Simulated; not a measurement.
# Run report: HF, geometry relaxation

System: HF.
Method: RKS PBE0-D4/def2-TZVP.

Figures and captions count atoms from 1; the log counts them from 0 in places.

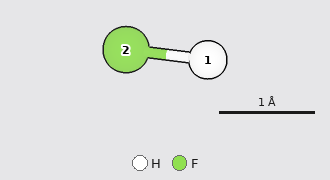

Fig. 1: The structure as given in the input (ball-and-stick view, seen at a tilt; atoms are numbered from 1 in the order of the input). Bond lengths as drawn: F–H 0.97 Å.

Summary:

- outcome: converged
- total energy: −2731.8032 eV
- mean-field energy: −2731.8017 eV
- dispersion energy: −0.0015 eV
- SCF solution under orbital rotations: stable
- largest force (length of the vector) at the end: under 0.001 eV/Å
- dipole moment: 1.93 D
- hardware: 4 threads of Arm Neoverse V1, 23 GiB of memory available, shared host
- wall time: 0.65 s (CPU time 1.6 s)
- peak memory: 0.46 GiB

Input file:
```yaml
crystal:
  periodic: [false, false, false]
  atoms:
    - {symbol: H, position_ang: [-0.155493, 0.650691, -1.838460]}
    - {symbol: F, position_ang: [0.021322, 1.585355, -2.051483]}
basis:
  gaussian: {orbitals: def2-TZVP}
hamiltonian: {xc: pbe0, dispersion: d4}
relax: {f_tol: 0.005, max_steps: 200}
```

Launch command:
```bash
dft run in.yaml --threads 4 --pin off --events-out ev --progress --plain --max-ram 9574MiB
```

Output:
```
Functional definition: PBE0
  name "PBE0"
  cite "Adamo & Barone, J. Chem. Phys. 110, 6158 (1999) doi:10.1063/1.478522"
  cite "Perdew, Burke & Ernzerhof, Phys. Rev. Lett. 77, 3865 (1996) doi:10.1103/PhysRevLett.77.3865"
  parent pbe
  parameter a = 0.25
  parameter kappa = 0.804
  parameter beta = 0.06672455060314922
  exchange = (1 - a)*pbe_x(kappa = kappa, mu = beta*pi^2/3) + a*exact_x
  correlation = pbe_c(beta = beta)
200 factors; their error is unknown
mean field evaluation 1: about -2730.3226 eV, gradient 3.1e1 eV
mean field evaluation 2: about -2728.8210 eV, gradient 4.7e1 eV
mean field evaluation 4: about -2731.7092 eV, gradient 1.5e-1 eV
mean field evaluation 8: about -2731.7217 eV, gradient 1.5e-3 eV
mean field -2731.72172909 eV, -100.3889219165 hartree, gradient 7.0e-6 eV, S^2 0.000000; 0 other end points of the search recorded, 0 dependent functions left out
the calculation of the forces begins
reference -2731.72173822 eV, -100.3889222523 hartree; 5, 5 occupied and 32, 32 virtual orbitals, 200 factors
relax step   1: F+E_penalty+E_count = -2731.72326029 eV  Δ(F+E_penalty+E_count) = +0.000e0 eV  max|allowed force component| = 2.624e0 eV/Å  Δτ_max = 0.0000 Å  (21 SCF iters, accepted)
these checks for a lower state are left out or cut short: starts, cluster_reference, orbital_swaps, neighbouring_geometries, increment
200 factors; their error is unknown
mean field evaluation 16: about -2731.7968 eV, gradient 1.8e-1 eV
mean field -2731.79680695 eV, -100.3916809769 hartree, gradient 2.5e-5 eV, S^2 0.000000; 0 other end points of the search recorded, 0 dependent functions left out
the calculation of the forces begins
reference -2731.79681557 eV, -100.3916812939 hartree; 5, 5 occupied and 32, 32 virtual orbitals, 200 factors
relax step   2: F+E_penalty+E_count = -2731.79832446 eV  Δ(F+E_penalty+E_count) = -7.506e-2 eV  max|allowed force component| = 7.162e-1 eV/Å  Δτ_max = 0.0209 Å  (24 SCF iters, accepted)
these checks for a lower state are left out or cut short: starts, cluster_reference, orbital_swaps, neighbouring_geometries, increment
200 factors; their error is unknown
mean field -2731.80158210 eV, -100.3918564606 hartree, gradient 2.5e-5 eV, S^2 0.000000; 0 other end points of the search recorded, 0 dependent functions left out
the calculation of the forces begins
reference -2731.80159051 eV, -100.3918567696 hartree; 5, 5 occupied and 32, 32 virtual orbitals, 200 factors
relax step   3: F+E_penalty+E_count = -2731.80309475 eV  Δ(F+E_penalty+E_count) = -4.770e-3 eV  max|allowed force component| = 1.156e-1 eV/Å  Δτ_max = 0.0074 Å  (25 SCF iters, accepted)
these checks for a lower state are left out or cut short: starts, cluster_reference, orbital_swaps, neighbouring_geometries, increment
200 factors; their error is unknown
mean field evaluation 32: about -2731.8015 eV, gradient 1.9e-1 eV
mean field -2731.80157177 eV, -100.3918560810 hartree, gradient 2.5e-5 eV, S^2 0.000000; 0 other end points of the search recorded, 0 dependent functions left out
the calculation of the forces begins
reference -2731.80158024 eV, -100.3918563922 hartree; 5, 5 occupied and 32, 32 virtual orbitals, 200 factors
relax step   4: F+E_penalty+E_count = -2731.80308574 eV  Δ(F+E_penalty+E_count) = +9.010e-6 eV  max|allowed force component| = 1.187e-1 eV/Å  Δτ_max = 0.0020 Å  (25 SCF iters, rejected (line search))
these checks for a lower state are left out or cut short: starts, cluster_reference, orbital_swaps, neighbouring_geometries, increment
200 factors; their error is unknown
mean field -2731.80169997 eV, -100.3918607920 hartree, gradient 2.5e-5 eV, S^2 0.000000; 0 other end points of the search recorded, 0 dependent functions left out
the calculation of the forces begins
reference -2731.80170840 eV, -100.3918611021 hartree; 5, 5 occupied and 32, 32 virtual orbitals, 200 factors
relax step   5: F+E_penalty+E_count = -2731.80321326 eV  Δ(F+E_penalty+E_count) = -1.185e-4 eV  max|allowed force component| = 2.247e-4 eV/Å  Δτ_max = 0.0010 Å  (25 SCF iters, accepted)
200 factors; their error is unknown
mean field evaluation 64: about -2731.8017 eV, gradient 6.9e-6 eV
```

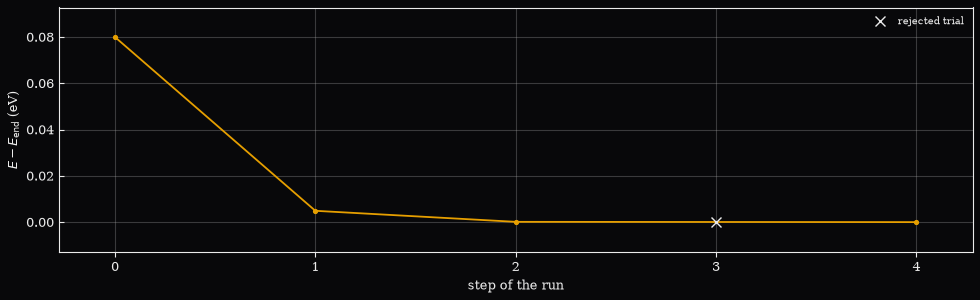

Fig. 2: Progress of the relaxation, step by step (the first geometry is step 0 here and step 1 in the log).

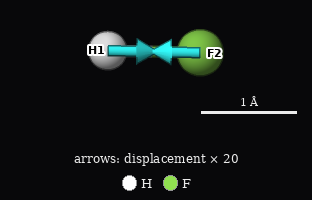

Fig. 3: The starting structure with the displacements as teal arrows, magnified 20 times (ball-and-stick view, seen at an oblique angle). The two geometries are laid on each other by the best rigid fit. Over 4 geometry steps the energy falls by 0.080 eV. Largest force component: 2.6 eV/Å at the start, 0.00022 eV/Å at the end. The line search rejected the trial step at point 3 (counted from 0) and went back. The largest moves after the best rigid fit, 0.027 Å, are those of H1 and F2. Largest moves by element: F 0.027 Å, H 0.027 Å. Distances before and after: H1–F2 0.975 → 0.920 Å. (Atoms are counted from 1 in the order of the input.)

```
mean field -2731.80169997 eV, -100.3918607920 hartree, gradient 2.5e-5 eV, S^2 0.000000; 1 other end points of the search recorded, 0 dependent functions left out
the calculation of the forces begins
reference -2731.80170840 eV, -100.3918611021 hartree; 5, 5 occupied and 32, 32 virtual orbitals, 200 factors
Total energy: -2731.80322170 eV, -100.3919167147 hartree
Atom 0 at    -0.150528     0.676936    -1.844442 Å, force     0.000043     0.000225    -0.000051 eV/Å
Atom 1 at     0.016357     1.559110    -2.045501 Å, force    -0.000043    -0.000225     0.000051 eV/Å
Dipole moment:    -0.072704    -0.384321     0.087592 e Å
```

Trajectory as extended XYZ (Å, eV, eV/Å), 5 frames, from step=1 to step=5:
```
2
Properties=species:S:1:pos:R:3:forces:R:3 step=1 energy=-2731.72326
H    -0.1555    0.6507   -1.8385    0.4964   2.6238  -0.5980
F     0.0213    1.5854   -2.0515   -0.4964  -2.6238   0.5980
2
Properties=species:S:1:pos:R:3:forces:R:3 step=2 energy=-2731.79832
H    -0.1517    0.6708   -1.8430    0.1355   0.7162  -0.1632
F     0.0175    1.5653   -2.0469   -0.1355  -0.7162   0.1632
2
Properties=species:S:1:pos:R:3:forces:R:3 step=3 energy=-2731.80310
H    -0.1503    0.6779   -1.8447   -0.0219  -0.1156   0.0263
F     0.0162    1.5582   -2.0453    0.0219   0.1156  -0.0263
2
Properties=species:S:1:pos:R:3:forces:R:3 step=4 energy=-2731.80309 accepted=F
H    -0.1507    0.6760   -1.8442    0.0225   0.1187  -0.0271
F     0.0165    1.5601   -2.0457   -0.0225  -0.1187   0.0271
2
Properties=species:S:1:pos:R:3:forces:R:3 step=5 energy=-2731.80321
H    -0.1505    0.6769   -1.8444    0.0000   0.0002  -0.0001
F     0.0164    1.5591   -2.0455    0.0000  -0.0002   0.0001
```

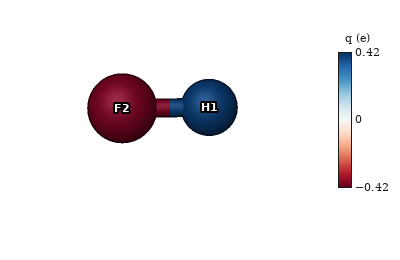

Fig. 4: Mulliken charges, as the colour of each atom (ball-and-stick view, seen on its broad side; atoms are numbered from 1 in the order of the input; Mulliken charges depend strongly on the basis). By element: H +0.40 and F −0.40 e.
